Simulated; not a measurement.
# C₃H₉NS₂W: a spread of methods and bases

Aim: run C₃H₉NS₂W under a spread of inputs, and see what each costs and gives.

Method: the settings change from run to run; program: unnamed code, Gaussian basis.

1 further run of the same task is left out (it didn't finish).

### Step 1. The molecule

An earlier PBE0-D4 in a triple-zeta def2 set relaxation fixed the geometry. W takes a core potential in def2 sets; no spin-orbit term is included.

SMILES `C[N](C)[W]([CH3])(=[S])=[S]`, 16 atoms, charge 0, spin multiplicity 1.

Atoms are counted from 1 here; the program's logs count them from 0.

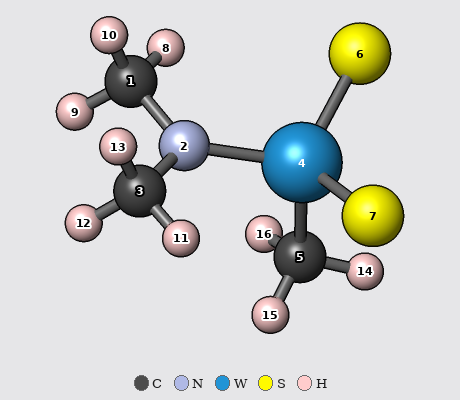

The geometry (carbon dark grey, nitrogen light blue, tungsten blue, sulfur yellow, hydrogen pink); atoms are numbered from 1 in the order of the file.

### Step 2. SVWN5/def2-SVP

File in.yaml:

```yaml
crystal:
  periodic: [false, false, false]
  atoms:
    - {symbol: C, position_ang: [1.109209, 0.586555, 1.456198]}
    - {symbol: N, position_ang: [0.708344, -0.084671, 0.231122]}
    - {symbol: C, position_ang: [1.303714, -1.404930, 0.110405]}
    - {symbol: W, position_ang: [-0.372919, 0.724883, -1.125413]}
    - {symbol: C, position_ang: [-2.341988, 0.173328, -0.603111]}
    - {symbol: S, position_ang: [-0.332890, 2.855017, -1.066821]}
    - {symbol: S, position_ang: [-0.036917, -0.095535, -3.063652]}
    - {symbol: H, position_ang: [0.659511, 1.575088, 1.521746]}
    - {symbol: H, position_ang: [0.794131, -0.005039, 2.323149]}
    - {symbol: H, position_ang: [2.199680, 0.692274, 1.491193]}
    - {symbol: H, position_ang: [0.996490, -1.885602, -0.816067]}
    - {symbol: H, position_ang: [0.992823, -2.030331, 0.954839]}
    - {symbol: H, position_ang: [2.397239, -1.330449, 0.123029]}
    - {symbol: H, position_ang: [-3.050854, 0.588369, -1.323670]}
    - {symbol: H, position_ang: [-2.438301, -0.916149, -0.604169]}
    - {symbol: H, position_ang: [-2.587263, 0.557191, 0.391223]}
basis:
  gaussian: {orbitals: def2-SVP}
hamiltonian: {xc: {name: SVWN5}}
output: {forces: true}
```

Launch:

```
> dft run in.yaml --threads 2 --pin off --events-out ev --progress --plain --max-ram 22528MiB --backend cpu
```

What it wrote, cut to the lines that bear on the results:

```text
Functional definition: SVWN5
  name "SVWN5"
  cite "Dirac, Proc. Camb. Phil. Soc. 26, 376 (1930) doi:10.1017/S0305004100016108"
  cite "Slater, Phys. Rev. 81, 385 (1951) doi:10.1103/PhysRev.81.385"
  cite "Vosko, Wilk & Nusair, Can. J. Phys. 58, 1200 (1980) doi:10.1139/p80-159"
[...]
1885 factors; their error is unknown
[...]
mean field -28118.38325116 eV, -1033.3315251553 hartree, gradient 6.2e-5 eV, S^2 0.000000; 0 other end points of the search recorded, 0 dependent functions left out
[...]
reference -28118.38331109 eV, -1033.3315273579 hartree; 40, 40 occupied and 129, 129 virtual orbitals, 1885 factors
Total energy: -28118.38331109 eV, -1033.3315273579 hartree
Atom 0 at     1.109209     0.586555     1.456198 Å, force    -0.276423    -0.440394    -0.825796 eV/Å
Atom 1 at     0.708344    -0.084671     0.231122 Å, force     0.296042    -0.204920     0.346427 eV/Å
Atom 2 at     1.303714    -1.404930     0.110405 Å, force    -0.405878     0.884632     0.068679 eV/Å
Atom 3 at    -0.372919     0.724883    -1.125413 Å, force    -0.385805    -0.321265     0.417312 eV/Å
Atom 4 at    -2.341988     0.173328    -0.603111 Å, force     0.822475     0.222397    -0.205802 eV/Å
Atom 5 at    -0.332890     2.855017    -1.066821 Å, force     0.007323     0.399208    -0.003408 eV/Å
Atom 6 at    -0.036917    -0.095535    -3.063652 Å, force     0.061485    -0.140817    -0.368448 eV/Å
Atom 7 at     0.659511     1.575088     1.521746 Å, force    -0.294958     0.640046     0.029262 eV/Å
Atom 8 at     0.794131    -0.005039     2.323149 Å, force    -0.170955    -0.330373     0.503480 eV/Å
Atom 9 at     2.199680     0.692274     1.491193 Å, force     0.636305     0.055996     0.030802 eV/Å
Atom 10 at     0.996490    -1.885602    -0.816067 Å, force    -0.203303    -0.299676    -0.604936 eV/Å
Atom 11 at     0.992823    -2.030331     0.954839 Å, force    -0.167205    -0.366412     0.479403 eV/Å
Atom 12 at     2.397239    -1.330449     0.123029 Å, force     0.638615     0.036244     0.016845 eV/Å
Atom 13 at    -3.050854     0.588369    -1.323670 Å, force    -0.401337     0.248676    -0.427703 eV/Å
Atom 14 at    -2.438301    -0.916149    -0.604169 Å, force    -0.035036    -0.619000    -0.016842 eV/Å
Atom 15 at    -2.587263     0.557191     0.391223 Å, force    -0.121344     0.235655     0.560723 eV/Å
Dipole moment:     0.212420    -0.557564     0.855237 e Å
```

Run time: 4.2 s. Hardware: 2 threads of AMD EPYC 7R13, shared host.

Largest force 0.976 eV/Å, dipole 5.01 D.

### Step 3. B3LYP/x2c-TZVPPall

Set apart from the defaults: multiplicity 3, a grid of angular degree 23, high accuracy.

in.yaml: that of step 2 with these lines changed.

```diff
@@ -20,4 +20,6 @@
 basis:
-  gaussian: {orbitals: def2-SVP}
-hamiltonian: {xc: {name: SVWN5}}
+  gaussian: {orbitals: x2c-TZVPPall, final_grid: {core_spheres: 8, valence_spheres: 7, degree: 23}}
+magnetization: {spin_polarized: true, initial_magnetization: 2}
+hamiltonian: {xc: {name: B3LYP}}
+accuracy: high
 output: {forces: true}
```

Launch:

```
> dft run in.yaml --threads 2 --pin off --events-out ev --progress --plain --max-ram 22528MiB --backend cuda --devices 0, --max-vram 18GiB
```

What it wrote, cut to the lines that bear on the results:

```text
Functional definition: B3LYP
  name "B3LYP"
  cite "Stephens, Devlin, Chabalowski & Frisch, J. Phys. Chem. 98, 11623 (1994) doi:10.1021/j100096a001"
  cite "Becke, Phys. Rev. A 38, 3098 (1988) doi:10.1103/PhysRevA.38.3098"
  cite "Lee, Yang & Parr, Phys. Rev. B 37, 785 (1988) doi:10.1103/PhysRevB.37.785"
  cite "Vosko, Wilk & Nusair, Can. J. Phys. 58, 1200 (1980) doi:10.1139/p80-159"
[...]
7523 factors; integrals over basis functions are off by at most 1.8e-7 eV
[...]
mean field -465838.02539420 eV, -17119.2316768826 hartree, gradient 2.1e-8 eV, S^2 2.021749; 7 other end points of the search recorded, 0 dependent functions left out
[...]
reference -465838.02546147 eV, -17119.2316793545 hartree; 71, 69 occupied and 360, 362 virtual orbitals, 7523 factors
Total energy: -465838.02546147 eV, -17119.2316793545 hartree
Relativity: scalar
[...]
Atom 6 at    -0.036917    -0.095535    -3.063652 Å, force     0.483237    -0.474474    -2.454863 eV/Å
Atom 7 at     0.659511     1.575088     1.521746 Å, force     0.035538    -0.024485     0.036783 eV/Å
Atom 8 at     0.794131    -0.005039     2.323149 Å, force     0.031178     0.076063     0.033737 eV/Å
Atom 9 at     2.199680     0.692274     1.491193 Å, force    -0.043124     0.027658     0.036771 eV/Å
Atom 10 at     0.996490    -1.885602    -0.816067 Å, force     0.035418    -0.020770     0.039789 eV/Å
Atom 11 at     0.992823    -2.030331     0.954839 Å, force     0.044049    -0.055272    -0.054634 eV/Å
Atom 12 at     2.397239    -1.330449     0.123029 Å, force    -0.035468    -0.049193    -0.015121 eV/Å
Atom 13 at    -3.050854     0.588369    -1.323670 Å, force     0.033630    -0.017783     0.031875 eV/Å
Atom 14 at    -2.438301    -0.916149    -0.604169 Å, force    -0.112256    -0.010269     0.049792 eV/Å
Atom 15 at    -2.587263     0.557191     0.391223 Å, force    -0.108239    -0.058251     0.017786 eV/Å
Dipole moment:     0.235971    -0.414108     0.646346 e Å
```

It took 30 s on 1 × H100 (card shared with other runs) with 2 threads of AMD EPYC 7R13, shared host; peak host memory 2.2 GiB.

Largest force 3.139 eV/Å, dipole 3.86 D, ⟨S²⟩ 2.022.

### Step 4. r2SCAN50/x2c-TZVPPall

Options: a point charge of 1.00 e beside it, D3(BJ) dispersion.

in.yaml: that of step 3 with these lines changed.

```diff
@@ -20,6 +20,4 @@
 basis:
-  gaussian: {orbitals: x2c-TZVPPall, final_grid: {core_spheres: 8, valence_spheres: 7, degree: 23}}
-magnetization: {spin_polarized: true, initial_magnetization: 2}
-hamiltonian: {xc: {name: B3LYP}}
-accuracy: high
+  gaussian: {orbitals: x2c-TZVPPall, point_charges: [{charge: 1.00, position_ang: [6.223, -0.973, 0.414]}]}
+hamiltonian: {xc: {name: r2SCAN50}, dispersion: d3bj}
 output: {forces: true}
```

Same command.

What it wrote, cut to the lines that bear on the results:

```text
Warning: the engine holds no damping parameters fitted to this dispersion correction and functional, so the run takes those fitted to r2scan50 beside the three-body term, which d3bj leaves out (hamiltonian.dispersion, under Limitations)
Functional definition: r2SCAN50
  name "r2SCAN50"
  cite "Bursch, Neugebauer, Ehlert & Grimme, J. Chem. Phys. 156, 134105 (2022) doi:10.1063/5.0086040"
  cite "Furness, Kaplan, Ning, Perdew & Sun, J. Phys. Chem. Lett. 11, 8208 (2020) doi:10.1021/acs.jpclett.0c02405"
  cite "Furness, Kaplan, Ning, Perdew & Sun, J. Phys. Chem. Lett. 11, 9248 (2020) doi:10.1021/acs.jpclett.0c03077"
  parent r2scan
[...]
3059 factors; their error is unknown
[...]
mean field -465814.47709873 eV, -17118.3662929857 hartree, gradient 4.0e-5 eV, S^2 0.000000; 0 other end points of the search recorded, 0 dependent functions left out
[...]
reference -465814.47710958 eV, -17118.3662933843 hartree; 70, 70 occupied and 361, 361 virtual orbitals, 3059 factors
[...]
Atom 5 at    -0.332890     2.855017    -1.066821 Å, force     0.015782    -1.150566    -0.001769 eV/Å
Atom 6 at    -0.036917    -0.095535    -3.063652 Å, force    -0.114622     0.378302     0.985169 eV/Å
Atom 7 at     0.659511     1.575088     1.521746 Å, force     0.166041    -0.317534    -0.021964 eV/Å
Atom 8 at     0.794131    -0.005039     2.323149 Å, force     0.110062     0.203150    -0.266195 eV/Å
Atom 9 at     2.199680     0.692274     1.491193 Å, force    -0.263239     0.001677    -0.014936 eV/Å
Atom 10 at     0.996490    -1.885602    -0.816067 Å, force     0.117516     0.152808     0.288403 eV/Å
Atom 11 at     0.992823    -2.030331     0.954839 Å, force     0.134105     0.183967    -0.270720 eV/Å
Atom 12 at     2.397239    -1.330449     0.123029 Å, force    -0.190850     0.006170    -0.004011 eV/Å
Atom 13 at    -3.050854     0.588369    -1.323670 Å, force     0.234890    -0.121002     0.216135 eV/Å
Atom 14 at    -2.438301    -0.916149    -0.604169 Å, force     0.054911     0.331007    -0.016538 eV/Å
Atom 15 at    -2.587263     0.557191     0.391223 Å, force     0.099964    -0.097027    -0.307279 eV/Å
Dipole moment:    -0.208644    -0.426409     0.729846 e Å
```

Wall time 8.5 s (1 × H100 (card shared with other runs) with 2 threads of AMD EPYC 7R13, shared host); peak host memory 1.4 GiB.

Largest force 1.151 eV/Å, dipole 4.18 D.

### Step 5. wPBEh/x2c-TZVPPall

This run has charge +1, multiplicity 2, high accuracy.

in.yaml: that of step 4 with these lines changed.

```diff
@@ -20,4 +20,7 @@
 basis:
-  gaussian: {orbitals: x2c-TZVPPall, point_charges: [{charge: 1.00, position_ang: [6.223, -0.973, 0.414]}]}
-hamiltonian: {xc: {name: r2SCAN50}, dispersion: d3bj}
+  gaussian: {orbitals: x2c-TZVPPall}
+total_charge: 1
+magnetization: {spin_polarized: true, initial_magnetization: 1}
+hamiltonian: {xc: {name: wPBEh}}
+accuracy: high
 output: {forces: true}
```

Same command.

What it wrote, cut to the lines that bear on the results:

```text
Functional definition: wPBEh
  name "wPBEh"
  cite "Heyd, Scuseria & Ernzerhof, J. Chem. Phys. 118, 8207 (2003) doi:10.1063/1.1564060"
  cite "Krukau, Vydrov, Izmaylov & Scuseria, J. Chem. Phys. 125, 224106 (2006) doi:10.1063/1.2404663"
  cite "Heyd & Scuseria, J. Chem. Phys. 120, 7274 (2004) doi:10.1063/1.1668634"
  cite "Ernzerhof & Perdew, J. Chem. Phys. 109, 3313 (1998) doi:10.1063/1.476928"
  cite "Perdew, Burke & Ernzerhof, Phys. Rev. Lett. 77, 3865 (1996) doi:10.1103/PhysRevLett.77.3865"
  parent pbe
[...]
7523 factors; integrals over basis functions are off by at most 1.8e-7 eV
157 factors; integrals over basis functions are off by at most 1.8e-9 eV
[...]
mean field -465798.79637745 eV, -17117.7900371073 hartree, gradient 3.5e-8 eV, S^2 0.784729; 6 other end points of the search recorded, 0 dependent functions left out
[...]
Atom 6 at    -0.036917    -0.095535    -3.063652 Å, force     0.075032     0.173153    -0.548745 eV/Å
Atom 7 at     0.659511     1.575088     1.521746 Å, force    -0.000121     0.034143     0.084981 eV/Å
Atom 8 at     0.794131    -0.005039     2.323149 Å, force    -0.023116     0.044248    -0.105686 eV/Å
Atom 9 at     2.199680     0.692274     1.491193 Å, force    -0.093958    -0.013002    -0.051533 eV/Å
Atom 10 at     0.996490    -1.885602    -0.816067 Å, force     0.012106    -0.091569     0.000003 eV/Å
Atom 11 at     0.992823    -2.030331     0.954839 Å, force    -0.026647     0.078058    -0.082902 eV/Å
Atom 12 at     2.397239    -1.330449     0.123029 Å, force    -0.098806     0.040162    -0.015946 eV/Å
Atom 13 at    -3.050854     0.588369    -1.323670 Å, force     0.033618     0.026967    -0.034172 eV/Å
Atom 14 at    -2.438301    -0.916149    -0.604169 Å, force     0.029743    -0.020607     0.052741 eV/Å
Atom 15 at    -2.587263     0.557191     0.391223 Å, force     0.031262    -0.037242     0.041277 eV/Å
Dipole moment:     0.222673    -0.309603     0.488803 e Å
```

It took 41 s on 1 × H100 (card shared with other runs) with 2 threads of AMD EPYC 7R13, shared host; peak host memory 2.3 GiB.

Largest force 2.098 eV/Å, ⟨S²⟩ 0.785.

### Step 6. r2SCAN/def2-mTZVP

Options: atoms shaken by 0.15 Å, D4 dispersion.

File in.yaml:

```yaml
crystal:
  periodic: [false, false, false]
  atoms:
    - {symbol: C, position_ang: [0.973339, 0.191331, 1.710076]}
    - {symbol: N, position_ang: [0.710243, -0.163508, 0.073009]}
    - {symbol: C, position_ang: [1.107219, -1.384044, 0.120253]}
    - {symbol: W, position_ang: [-0.275016, 0.882910, -1.177304]}
    - {symbol: C, position_ang: [-2.213582, 0.037002, -0.468233]}
    - {symbol: S, position_ang: [-0.417031, 2.845765, -1.246111]}
    - {symbol: S, position_ang: [-0.163655, -0.123906, -3.153831]}
    - {symbol: H, position_ang: [0.821306, 1.550565, 1.346400]}
    - {symbol: H, position_ang: [0.682414, -0.203086, 2.395955]}
    - {symbol: H, position_ang: [2.118788, 0.643775, 1.404029]}
    - {symbol: H, position_ang: [0.909034, -1.736144, -0.720997]}
    - {symbol: H, position_ang: [0.963497, -2.448474, 0.747307]}
    - {symbol: H, position_ang: [2.530646, -1.436250, 0.300467]}
    - {symbol: H, position_ang: [-3.014392, 0.751721, -1.443243]}
    - {symbol: H, position_ang: [-2.600436, -0.952909, -0.670875]}
    - {symbol: H, position_ang: [-2.625219, 0.458354, 0.410932]}
basis:
  gaussian: {orbitals: def2-mTZVP}
hamiltonian: {xc: {name: r2SCAN}, dispersion: d4}
output: {forces: true}
```

Launch:

```
> dft run in.yaml --threads 2 --pin off --events-out ev --progress --plain --max-ram 22528MiB --backend cpu
```

What it wrote, cut to the lines that bear on the results:

```text
Functional definition: r2SCAN
  name "r2SCAN"
  cite "Furness, Kaplan, Ning, Perdew & Sun, J. Phys. Chem. Lett. 11, 8208 (2020) doi:10.1021/acs.jpclett.0c02405"
  cite "Furness, Kaplan, Ning, Perdew & Sun, J. Phys. Chem. Lett. 11, 9248 (2020) doi:10.1021/acs.jpclett.0c03077"
  parent r2scan
[...]
1880 factors; their error is unknown
[...]
mean field -28235.32199754 eV, -1037.6289448210 hartree, gradient 5.1e-5 eV, S^2 0.000000; 0 other end points of the search recorded, 0 dependent functions left out
[...]
reference -28235.32201233 eV, -1037.6289453644 hartree; 40, 40 occupied and 143, 143 virtual orbitals, 1880 factors
Total energy: -28235.47374954 eV, -1037.6345216040 hartree
Atom 0 at     0.973339     0.191331     1.710076 Å, force    10.017461    17.688779   -21.607073 eV/Å
Atom 1 at     0.710243    -0.163508     0.073009 Å, force    -1.590697     3.782041     7.331832 eV/Å
[...]
Atom 6 at    -0.163655    -0.123906    -3.153831 Å, force     0.128094     1.020493     1.301145 eV/Å
Atom 7 at     0.821306     1.550565     1.346400 Å, force    -1.072318    -3.217238     2.684411 eV/Å
Atom 8 at     0.682414    -0.203086     2.395955 Å, force    -6.496733    -8.609218    14.249122 eV/Å
Atom 9 at     2.118788     0.643775     1.404029 Å, force    -2.310458    -2.788870     2.296028 eV/Å
Atom 10 at     0.909034    -1.736144    -0.720997 Å, force    -0.704920    -3.931829    -7.946096 eV/Å
Atom 11 at     0.963497    -2.448474     0.747307 Å, force    -0.859126     3.357884     0.134646 eV/Å
Atom 12 at     2.530646    -1.436250     0.300467 Å, force    -3.350845     0.119763    -0.720441 eV/Å
Atom 13 at    -3.014392     0.751721    -1.443243 Å, force     2.089833    -1.886236     2.634172 eV/Å
Atom 14 at    -2.600436    -0.952909    -0.670875 Å, force     0.601571    -0.419147     0.019233 eV/Å
Atom 15 at    -2.625219     0.458354     0.410932 Å, force    -0.209269     0.391501     1.162364 eV/Å
Dipole moment:     0.173519    -0.302995     0.878031 e Å
```

It took 13 s on 2 threads of AMD EPYC 7R13, shared host.

Largest force 29.667 eV/Å, dipole 4.54 D.

### Step 7. B2PLYP/def2-SVP

File in.yaml:

```yaml
crystal:
  periodic: [false, false, false]
  atoms:
    - {symbol: C, position_ang: [1.109209, 0.586555, 1.456198]}
    - {symbol: N, position_ang: [0.708344, -0.084671, 0.231122]}
    - {symbol: C, position_ang: [1.303714, -1.404930, 0.110405]}
    - {symbol: W, position_ang: [-0.372919, 0.724883, -1.125413]}
    - {symbol: C, position_ang: [-2.341988, 0.173328, -0.603111]}
    - {symbol: S, position_ang: [-0.332890, 2.855017, -1.066821]}
    - {symbol: S, position_ang: [-0.036917, -0.095535, -3.063652]}
    - {symbol: H, position_ang: [0.659511, 1.575088, 1.521746]}
    - {symbol: H, position_ang: [0.794131, -0.005039, 2.323149]}
    - {symbol: H, position_ang: [2.199680, 0.692274, 1.491193]}
    - {symbol: H, position_ang: [0.996490, -1.885602, -0.816067]}
    - {symbol: H, position_ang: [0.992823, -2.030331, 0.954839]}
    - {symbol: H, position_ang: [2.397239, -1.330449, 0.123029]}
    - {symbol: H, position_ang: [-3.050854, 0.588369, -1.323670]}
    - {symbol: H, position_ang: [-2.438301, -0.916149, -0.604169]}
    - {symbol: H, position_ang: [-2.587263, 0.557191, 0.391223]}
basis:
  gaussian: {orbitals: def2-SVP}
hamiltonian: {xc: {name: B2PLYP}}
output: {forces: true}
```

Launched as before.

What it wrote:

```text
Functional definition: B2PLYP
  name "B2PLYP"
  cite "Grimme, J. Chem. Phys. 124, 034108 (2006) doi:10.1063/1.2148954"
  cite "Becke, Phys. Rev. A 38, 3098 (1988) doi:10.1103/PhysRevA.38.3098"
  cite "Lee, Yang & Parr, Phys. Rev. B 37, 785 (1988) doi:10.1103/PhysRevB.37.785"
  parameter a = 0.53
  parameter c = 0.27
  exchange = (1 - a)*b88_x + a*exact_x
  correlation = (1 - c)*lyp_c + c*(mp2_os + mp2_ss)
1682 factors; integrals over basis functions are off by at most 1.3e-3 eV
mean field evaluation 1: about -28200.7530 eV, gradient 5.6e1 eV
mean field evaluation 2: about -28201.4498 eV, gradient 5.6e1 eV
mean field evaluation 4: about -28207.1879 eV, gradient 2.5e1 eV
mean field evaluation 8: about -28208.7247 eV, gradient 7.4e-1 eV
mean field evaluation 16: about -28208.7415 eV, gradient 1.6e-3 eV
mean field -28208.74150056 eV, -1036.6521295739 hartree, gradient 5.1e-6 eV, S^2 0.000000; 0 other end points of the search recorded, 0 dependent functions left out
14 core orbitals not correlated: weight in the atoms' cores, before any rotation towards them, 1.000 or more for the frozen orbitals, at most 0.000 for the correlated occupied ones
reference -28208.74171675 eV, -1036.6521375186 hartree; 26, 26 occupied and 129, 129 virtual orbitals, 1682 factors
second order -43.46877488 eV of doubles, -0.00000000 eV of singles
the calculation of the forces begins
Total energy: -28220.47828596 eV, -1037.0834484820 hartree
Atom 0 at     1.109209     0.586555     1.456198 Å, force     0.020175     0.029433     0.058854 eV/Å
Atom 1 at     0.708344    -0.084671     0.231122 Å, force     0.245405    -0.195646     0.325880 eV/Å
Atom 2 at     1.303714    -1.404930     0.110405 Å, force     0.029104    -0.062511    -0.004216 eV/Å
Atom 3 at    -0.372919     0.724883    -1.125413 Å, force    -0.233455    -0.192413     0.249792 eV/Å
Atom 4 at    -2.341988     0.173328    -0.603111 Å, force    -0.111067    -0.005612    -0.007729 eV/Å
Atom 5 at    -0.332890     2.855017    -1.066821 Å, force     0.010251     0.994645    -0.025107 eV/Å
Atom 6 at    -0.036917    -0.095535    -3.063652 Å, force     0.143790    -0.336015    -0.925395 eV/Å
Atom 7 at     0.659511     1.575088     1.521746 Å, force    -0.101118     0.232676     0.038252 eV/Å
Atom 8 at     0.794131    -0.005039     2.323149 Å, force    -0.064772    -0.114373     0.208665 eV/Å
Atom 9 at     2.199680     0.692274     1.491193 Å, force     0.252303     0.033354     0.025364 eV/Å
Atom 10 at     0.996490    -1.885602    -0.816067 Å, force    -0.065092    -0.133705    -0.208593 eV/Å
Atom 11 at     0.992823    -2.030331     0.954839 Å, force    -0.060409    -0.159217     0.178503 eV/Å
Atom 12 at     2.397239    -1.330449     0.123029 Å, force     0.256075    -0.001610     0.001652 eV/Å
Atom 13 at    -3.050854     0.588369    -1.323670 Å, force    -0.210251     0.091735    -0.166651 eV/Å
Atom 14 at    -2.438301    -0.916149    -0.604169 Å, force    -0.037423    -0.269163     0.004511 eV/Å
Atom 15 at    -2.587263     0.557191     0.391223 Å, force    -0.073517     0.088422     0.246216 eV/Å
Dipole moment:     0.248831    -0.524511     0.811907 e Å
```

Run time: 26 s. Hardware: 2 threads of AMD EPYC 7R13, shared host.

Largest force 0.995 eV/Å, dipole 4.79 D.

(Continued in part 2 of 2.)
